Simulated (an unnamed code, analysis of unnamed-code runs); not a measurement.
# Where Y_Al puts its levels in the gap of Al2O3 (R-3c)

Wanted: the transition levels of a substitutional impurity in Al2O3 (R-3c), from a cell of 80 host atoms with 1 Al taken out and 1 Y put in.

Calculated with the unnamed code; place-levels on PBE runs: charge-transition levels and formation energies with image-charge correction and potential alignment at the atomic sites; PAW set soft_1.

**What experiment says.**

For Al2O3, alpha (corundum) (high-purity reference sample), “Multi-petahertz electron interference in Cr:Al2O3 solid-state material” (2018, pmc:5906618) quotes earlier work: band gap (optical band gap of host from absorption) 8.7 eV [literature value quoted for a high-purity sample; optical absorption edge, temperature …].

Report form: the programs' logs are mostly left out.

**1. Starting point**

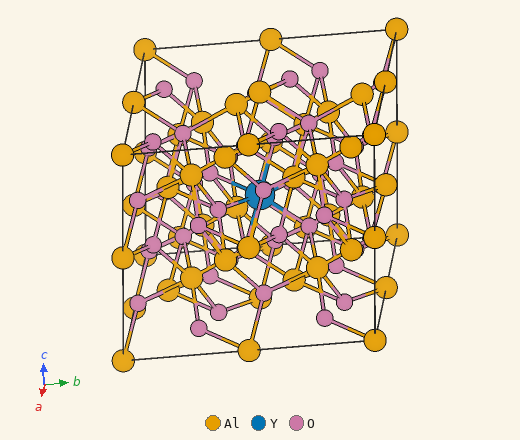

The cell as given, slightly off an axis (aluminium orange, yttrium blue, oxygen pink). Bonds to atoms that aren't drawn are left out. Some periodic images of atoms are drawn too.

The cell holds 80 atoms: 31 Al, 1 Y and 48 O. Its edges and angles: a = 10.361 Å, b = 10.361 Å, c = 10.361 Å, α = 55.3°, β = 55.3°, γ = 55.3°. It derives from Al2O3 (space group R-3c). Nearest the centre at fractional (0.426, 0.426, 0.426): Y2 at 0.00 Å, O49 at 1.87 Å, O26 at 1.87 Å, O20 at 1.87 Å, O18 at 1.99 Å, O25 at 1.99 Å, O47 at 1.99 Å, Al1 at 2.68 Å.

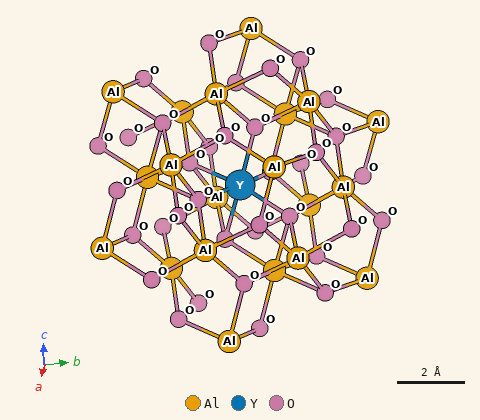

The atoms within 5 Å of the centre.

The host's dielectric constants go in as inputs: (3.29, 3.29, 3.26) for the electrons alone, (9.66, 9.66, 11.75) with the ions, from a response run on this crystal (DFPT, PBEsol) at that run's own cell.

The cell's shortest repeat is 9.6 Å.

**2. Charge states**

Levels follow from differences of total energies between charge states, each relaxed by itself.

Each atom starts 0.05 Å or so off its site in a random direction: a symmetric start keeps its symmetry, and would miss off-centre moves and Jahn–Teller distortions. Forces are taken at the zone centre alone. The cell holds 1 electron fewer than the neutral one, with a uniform background that keeps it neutral on the whole. The electron count is odd, so at least one spin is unpaired; this run locks the moment at 1 μB.

The sampling was tested on the host first: at the k-points planned (1x1x1 Gamma-centred) its energy lies 0.006 eV an atom from the dense-mesh value, under the bound of 0.02 eV set for this test; that bounds the host's error, not the defect's.

One of the inputs; charge, spin and start change from state to state.

The input, qp1_M1.relax_smeared/input.yaml:

```yaml
crystal:
  lattice:
    - [4.80788353, 2.77583285, 8.7484142]
    - [-4.80788353, 2.77583285, 8.7484142]
    - [0.0, -5.5516657, 8.7484142]
  atoms:
    - { symbol: Al, position: [0.32394385, 0.32394385, 0.32394385] }
    - { symbol: "Y", position: [0.42605615, 0.42605615, 0.42605615] }
    - { symbol: Al, position: [0.07394385, 0.07394385, 0.07394385] }
    - { symbol: Al, position: [0.17605615, 0.17605615, 0.17605615] }
    - { symbol: O, position: [0.22192543, 0.02807457, 0.375] }
    - { symbol: O, position: [0.47192543, 0.125, 0.27807457] }
    - { symbol: O, position: [0.02807457, 0.375, 0.22192543] }
    - { symbol: O, position: [0.375, 0.22192543, 0.02807457] }
    - { symbol: O, position: [0.125, 0.27807457, 0.47192543] }
    - { symbol: O, position: [0.27807457, 0.47192543, 0.125] }
    - { symbol: Al, position: [0.32394385, 0.32394385, 0.82394385] }
    - { symbol: Al, position: [0.42605615, 0.42605615, 0.92605615] }
    - { symbol: Al, position: [0.07394385, 0.07394385, 0.57394385] }
    - { symbol: Al, position: [0.17605615, 0.17605615, 0.67605615] }
    - { symbol: O, position: [0.22192543, 0.02807457, 0.875] }
    - { symbol: O, position: [0.47192543, 0.125, 0.77807457] }
    - { symbol: O, position: [0.02807457, 0.375, 0.72192543] }
    - { symbol: O, position: [0.375, 0.22192543, 0.52807457] }
    - { symbol: O, position: [0.125, 0.27807457, 0.97192543] }
    - { symbol: O, position: [0.27807457, 0.47192543, 0.625] }
    - { symbol: Al, position: [0.32394385, 0.82394385, 0.32394385] }
    - { symbol: Al, position: [0.42605615, 0.92605615, 0.42605615] }
    - { symbol: Al, position: [0.07394385, 0.57394385, 0.07394385] }
    - { symbol: Al, position: [0.17605615, 0.67605615, 0.17605615] }
    - { symbol: O, position: [0.22192543, 0.52807457, 0.375] }
    - { symbol: O, position: [0.47192543, 0.625, 0.27807457] }
    - { symbol: O, position: [0.02807457, 0.875, 0.22192543] }
    - { symbol: O, position: [0.375, 0.72192543, 0.02807457] }
    - { symbol: O, position: [0.125, 0.77807457, 0.47192543] }
    - { symbol: O, position: [0.27807457, 0.97192543, 0.125] }
    - { symbol: Al, position: [0.32394385, 0.82394385, 0.82394385] }
    - { symbol: Al, position: [0.42605615, 0.92605615, 0.92605615] }
    - { symbol: Al, position: [0.07394385, 0.57394385, 0.57394385] }
    - { symbol: Al, position: [0.17605615, 0.67605615, 0.67605615] }
    - { symbol: O, position: [0.22192543, 0.52807457, 0.875] }
    - { symbol: O, position: [0.47192543, 0.625, 0.77807457] }
    - { symbol: O, position: [0.02807457, 0.875, 0.72192543] }
    - { symbol: O, position: [0.375, 0.72192543, 0.52807457] }
    - { symbol: O, position: [0.125, 0.77807457, 0.97192543] }
    - { symbol: O, position: [0.27807457, 0.97192543, 0.625] }
    - { symbol: Al, position: [0.82394385, 0.32394385, 0.32394385] }
    - { symbol: Al, position: [0.92605615, 0.42605615, 0.42605615] }
    - { symbol: Al, position: [0.57394385, 0.07394385, 0.07394385] }
    - { symbol: Al, position: [0.67605615, 0.17605615, 0.17605615] }
    - { symbol: O, position: [0.72192543, 0.02807457, 0.375] }
    - { symbol: O, position: [0.97192543, 0.125, 0.27807457] }
    - { symbol: O, position: [0.52807457, 0.375, 0.22192543] }
    - { symbol: O, position: [0.875, 0.22192543, 0.02807457] }
    - { symbol: O, position: [0.625, 0.27807457, 0.47192543] }
    - { symbol: O, position: [0.77807457, 0.47192543, 0.125] }
    - { symbol: Al, position: [0.82394385, 0.32394385, 0.82394385] }
    - { symbol: Al, position: [0.92605615, 0.42605615, 0.92605615] }
    - { symbol: Al, position: [0.57394385, 0.07394385, 0.57394385] }
    - { symbol: Al, position: [0.67605615, 0.17605615, 0.67605615] }
[... 6 lines left out ...]
    - { symbol: Al, position: [0.82394385, 0.82394385, 0.32394385] }
    - { symbol: Al, position: [0.92605615, 0.92605615, 0.42605615] }
    - { symbol: Al, position: [0.57394385, 0.57394385, 0.07394385] }
    - { symbol: Al, position: [0.67605615, 0.67605615, 0.17605615] }
[... 4 lines left out ...]
    - { symbol: O, position: [0.625, 0.77807457, 0.47192543] }
    - { symbol: O, position: [0.77807457, 0.97192543, 0.125] }
    - { symbol: Al, position: [0.82394385, 0.82394385, 0.82394385] }
    - { symbol: Al, position: [0.92605615, 0.92605615, 0.92605615] }
    - { symbol: Al, position: [0.57394385, 0.57394385, 0.57394385] }
    - { symbol: Al, position: [0.67605615, 0.67605615, 0.67605615] }
    - { symbol: O, position: [0.72192543, 0.52807457, 0.875] }
    - { symbol: O, position: [0.97192543, 0.625, 0.77807457] }
    - { symbol: O, position: [0.52807457, 0.875, 0.72192543] }
    - { symbol: O, position: [0.875, 0.72192543, 0.52807457] }
    - { symbol: O, position: [0.625, 0.77807457, 0.97192543] }
    - { symbol: O, position: [0.77807457, 0.97192543, 0.625] }
  host:
    repeats: [2, 2, 2]
    atoms:
      - { symbol: Al, position: [0.64788771, 0.64788771, 0.64788771] }
      - { symbol: Al, position: [0.85211229, 0.85211229, 0.85211229] }
      # ... 8 more atoms of the perfect host
total_charge: 1
basis:
  ecutwfc: 420
  xc_grid: 2
hamiltonian:
  xc: pbe
  pseudopotentials: { kind: paw, paw: { folder: soft_1 } }
kpoints:
  mp_grid: { grid: [1, 1, 1] }
magnetization:
  spin_polarized: true
  initial_magnetization: 1
  spin_locking: { lock_magnetization: hard }
scf:
  occupations: { method: fermi_dirac, width: 0.01 }
  max_iter: 80
output:
  forces: true
  charged_corrections:
    epsilon: [3.29, 3.29, 3.26]
    static_epsilon: [9.66, 9.66, 11.75]
    defect_position: [0.426056, 0.426056, 0.426056]
relax:
  f_tol: 0.01
  max_steps: 80
  random_displacement: { amplitude: 0.05, seed: 468 }
checkpoint:
  write: "../qp1_M1.relax_smeared.run"
  compress: false
  write_wavefunctions: true
  write_every: 100000
```

Launch:

```
dft run input.yaml --threads 4 --pin off --max-ram 7536MiB --backend cpu --events-out ev --progress --plain --runs-dir out
```

The run of this state that the levels use, under PBE:

The input, qp1_M1.point/input.yaml:

```yaml
crystal:
  checkpoint: "../qp1_M1.relax_smeared.run"
  host: checkpoint
total_charge: 1
basis:
  ecutwfc: 420
  xc_grid: 2
hamiltonian:
  xc: pbe
  pseudopotentials: { kind: paw, paw: { folder: soft_1 } }
kpoints:
  mp_grid: { grid: [1, 1, 1] }
magnetization:
  spin_polarized: true
  initial_magnetization: 1
  spin_locking: { lock_magnetization: hard }
scf:
  occupations: { method: fermi_dirac, width: 0.01 }
  max_iter: 80
output:
  forces: true
  eigenvalues: true
  charged_corrections:
    epsilon: [3.29, 3.29, 3.26]
    static_epsilon: [9.66, 9.66, 11.75]
    defect_position: [0.426056, 0.426056, 0.426056]
  eigenstates: { localisation: true }
  populations: true
  efg: {}
  band_densities: [{ bands: [v1, v1] }, { bands: [c1, c1] }]
  write_density: true
  write_potential: true
  volumetric_format: npy
  elf: true
checkpoint:
  read: "../qp1_M1.relax_smeared.run"
  write: "../qp1_M1.point.run"
  compress: false
  write_wavefunctions: false
  write_every: 100000
```

Relaxations under PBE at the zone centre alone; times on 4 threads of Arm Neoverse V1, shared host:

| charge | moment (μB) | occupations | outcome | steps | largest displacement against the far atoms (Å) | time |
| --- | --- | --- | --- | --- | --- | --- |
| 0 | 0 | fermi-dirac | converged | 6 | 0.32 | 27 s |
| +1 | 1 | fermi-dirac | converged | 10 | 0.33 | 2.8 min |

Single points under PBE at the zone centre alone; times on 4 threads of Arm Neoverse V1, shared host:

| charge | moment (μB) | occupations | outcome | time |
| --- | --- | --- | --- | --- |
| 0 | 0 | fermi-dirac | converged | 4.7 s |
| +1 | 1 | fermi-dirac | converged | 16 s |

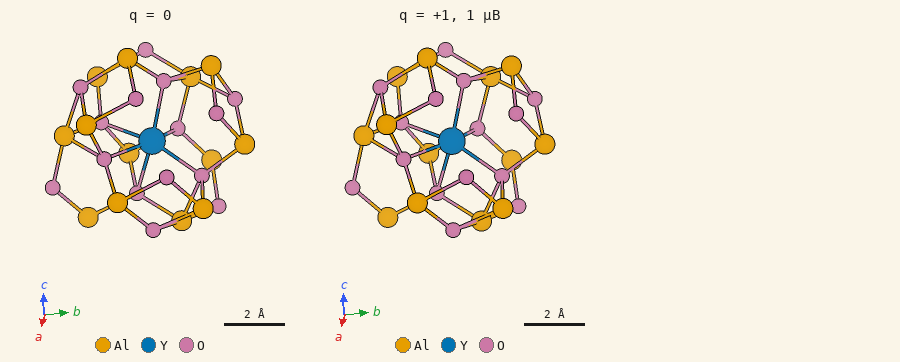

The structures near the centre after relaxation with PBE, by charge.

Distances (Å) from Y2 to the nearest atoms after relaxation with PBE:

| charge | moment (μB) | 1. | 2. | 3. | 4. | 5. | 6. |
| --- | --- | --- | --- | --- | --- | --- | --- |
| 0 | 0 | O 2.07 | O 2.07 | O 2.07 | O 2.30 | O 2.30 | O 2.30 |
| +1 | 1 | O 2.08 | O 2.08 | O 2.08 | O 2.29 | O 2.29 | O 2.30 |

**3. Levels against the band edges, PBE**

A charged cell interacts with its images and the background, and its potential has another zero than the host's. place-levels removes the first by a point-charge model, screened by the static dielectric constant since the ions have relaxed around the charge, and the second by comparing potentials at atoms far from the defect.

The host is a run of the defect-free crystal in the same cutoffs, grids and k-points, so that basis and sampling errors cancel in part in the differences. The host is run in a cell of 10 atoms on a matching mesh. Its band edges are searched through the zone by a band path, so the gap is smaller than, or equal to, that on the mesh. Chemical potentials are energies per atom of Al (fcc) and Y (hcp), run with the same functional and cutoff.

The input, levels.point.yaml:

```yaml
host:
  run: host.point.run
states: [q0.point.run, qp1_M1.point.run]
geometry_from:
  q0.point.run: q0.relax_smeared.run
  qp1_M1.point.run: qp1_M1.relax_smeared.run
  host.point.run: host.relax.run
chemical_potentials:
  Al:
    energy: -537.508808
    dataset: <sha256 of the dataset>
  "Y":
    energy: -3848.689852
    dataset: "<sha256 of the dataset>"
epsilon: [3.29, 3.29, 3.26]
static_epsilon: [9.66, 9.66, 11.75]
vertical:
  - { from: qp1_M1.point.run, to: qp1_M1.point_neutral.run }
```

Launch:

```
dft place-levels levels.point.yaml -- --threads 4 --pin off --max-ram 7536MiB
```

Run time: 0.22 s. Hardware: 4 threads of Arm Neoverse V1, shared host.

Levels between the charges placed, in eV above the valence top:

|  | gap (eV) | (+1/0) |
| --- | --- | --- |
| PBE | 5.85 | 0.00 |

Corrections by state:

| charge | moment (μB) | image terms and alignment (eV) | band filling (eV) | ε used | over the lowest of its charge, as the program ranks them, band filling apart (eV) |
| --- | --- | --- | --- | --- | --- |
| +1 | 1.0 | 0.464 | -0.021 | principal values (9.66, 9.66, 11.75) | 0.000 |
| 0 | 0.0 | 0.000 | - | - | 0.000 |

The charged structures listed were also run neutral, and place-levels reads from each pair, by the potential or the spins, how wide the charge is by which they differ; that can be the carrier of either run.

| charge | rms radius (Å) | spread where it is widest against the cell (Å) | wide from (Å) | reading |
| --- | --- | --- | --- | --- |
| +1 | 4.1 | 2.43 | 1.37 | wide |

The neutral runs of these pairs need not share the spin of the lowest neutral state, and very wide values only mean spread over the cell.

From the program's caveats on the states, each cut to its opening words:

- charge +1 (1 μB): it parts from the run at its places by a charge that spreads by about 2.4 Å along one vector (1.4 Å or more is wide), by its potential at epsilon [3.29, 3.29, [...]
- charge +1 (1 μB), 0: its only k-point is the zone centre, where a defect's energies can be off by tenths of an eV or more
- charge +1 (1 μB): a band-filling correction moves a carrier to the host's band edge, which changes its energy by -0.021 eV
- charge +1 (1 μB): its alignment with the host at atomic sites is doubtful: the mean over the far sites moves by -0.0717 eV from their farther parts to their nearer, more than [...]
- charge +1 (1 μB): its displacements don't fall off away from the defect: farther atoms stand 0.019 Å off the host's places
- charge +1 (1 μB): flagged: stability check not made
- charge 0: its alignment with the host at atomic sites is doubtful: the mean over the far sites moves by -0.0830 eV from their farther parts to their nearer, more than [...]
- charge 0: its displacements don't fall off away from the defect: farther atoms stand 0.018 Å off the host's places

Formation energies (eV), elemental references (Δμ(Al) = 0.00 eV, Δμ(Y) = 0.00 eV):

| charge | Fermi level at the valence top | at the conduction bottom |
| --- | --- | --- |
| +1 | 0.90 | 6.75 |
| 0 | 0.90 | 0.90 |

Charge transition levels, in eV, zero at the valence-band top of the host:

|  | conduction bottom | valence top |
| --- | --- | --- |
| Y_Al | 5.85 | 0.00 |

|  | level | energy (eV) |
| --- | --- | --- |
| Y_Al | (+1/0) | 0.00 |

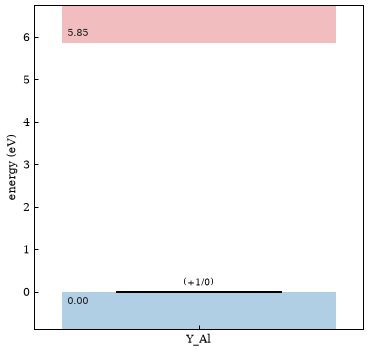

Charge transition levels. Shaded: valence and conduction bands.

**4. What a wrong or other choice does**

In this try the input is made faulty on purpose, to show what that does.

Another version of the file is tried.

levels.try0.yaml is levels.point.yaml with these lines changed:

```diff
-  Al:
-    energy: -537.508808
-    dataset: <sha256 of the dataset>
-  "Y":
-    energy: -3848.689852
-    dataset: "<sha256 of the dataset>"
+  Al: -537.508808
+  "Y": -3848.689852
```

Launch:

```
dft place-levels levels.try0.yaml -- --threads 4 --pin off --max-ram 7536MiB
```

The job ended after 0.01 s (4 threads of Arm Neoverse V1, shared host).

The change: chemical potentials as bare numbers.

No levels were formed: the file was rejected.

**5. Outcome**

| Item | Value |
| --- | --- |
| gap of the host | 5.85 eV (PBE) |
| level (plus 1/0) | 0.00 eV above the valence top (-0.02 eV above the valence top without the band-filling term) |
| lowest of the charges placed, just above the valence top (0.02 eV) | 0 |
| lowest of the charges placed, just below the conduction bottom (0.02 eV) | 0 |
| lowest formation energy at mid-gap of the charges run, elemental references | 0.90 eV |

**Reading.** Of the charges placed (0 and +1), 0 is the lowest from 0.02 eV above the valence top to 0.02 eV below the conduction bottom, a gap of 5.85 eV. Charges below 0 were not placed, so these runs say nothing of levels that involve them. States placed: +1 at 1 μB; 0 at 0 μB. Other spin states or structures, where not listed, weren't placed. The program finds carriers beyond a band edge of the host and adds a band-filling term at charge +1 (-0.02 eV); steps to such a charge show no bound level, and a defect level inside a band would be read the same way. Y is taken at its element; compounds, which aren't counted here, bound the chemical potentials and would shift these formation energies. The program doubts the alignment of potentials for at least one state, a sign that the cell is small. Limits: sampling at the zone centre alone can move energies of charged and open-shell states by tenths of an eV or more in cells of this size; PBE makes the gap too small and tends to spread out bound carriers; where a gas molecule sets a chemical potential or the host's formation energy, its binding is uncorrected.

Computed beside measured:

```
                                                                                                 quantity  measured              PBE
band gap (least gap of the host; the measured gap is an optical one, which needn't be the least gap) (eV)       8.7  5.85 (-2.85 eV)
```

Measured values from pmc:5906618 (2018).

**Verdict.** The band gap is off by -2.85 eV: a clear miss. Local and semilocal functionals usually give gaps below the measured ones. An optical gap can lie under the band gap by the exciton's binding. Zero-point and thermal motion shift the measured gap.

[Logs are printed without paths, hosts, clocks, repeated set-up lines and the standing remarks that a program may print on its own settings, such as how far it seeks lower states.]

[Hosts, paths, dates, database ids (printed as entryN), source tags and the programs' standing remarks are cut or masked in the printed files.]

[Where a table of states has a column of steps, it counts the stored structures, which are thinned; the runs took as many ionic steps or more.]

[A defect's name tells the site on which it was built; relaxed atoms can leave that site.]

[For some hosts the program warned that the k-mesh of the response run may be too coarse for force constants and the static dielectric constant; such warnings are not shown here.]
